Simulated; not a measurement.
# Bands of TiO₂ along high-symmetry lines

Anatase (TiO₂), tetragonal, space group I4₁/amd (No. 141), a = 3.784 Å and c = 9.515 Å. These bands were taken from a PBE calculation by the program (a plane-wave cutoff of 420 eV and 10 × 10 × 10 k-points). Dots are the computed points. Zero is the top of the valence band.

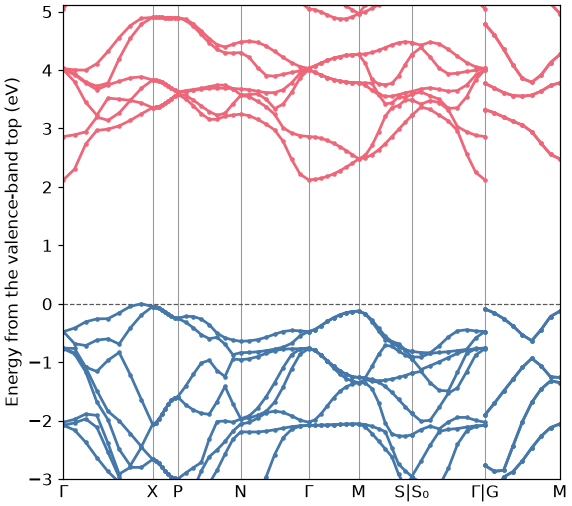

**Where on the path does the valence band peak?** Between X and Γ (about 13 % of the way from X).

**Where does the lowest empty state lie?** At Γ.

**Is the gap on this path direct, and how large is it?** Indirect, 2.12 eV; the smallest vertical gap is 2.46 eV.

PBE as a rule gives too small a gap, so the measured one is probably larger.

Wall times of the underlying runs (PBE, TiO2, 6 atoms, k-mesh 10×10×10, cutoff 420 eV), all on 4 threads of Arm Neoverse V2, shared host:

| run | dense mesh | wall time |
| --- | --- | --- |
| SCF | – | 3.6 s |
| SCF, dense-mesh levels and bands, from a saved state | 16×16×16 | 9.9 s |
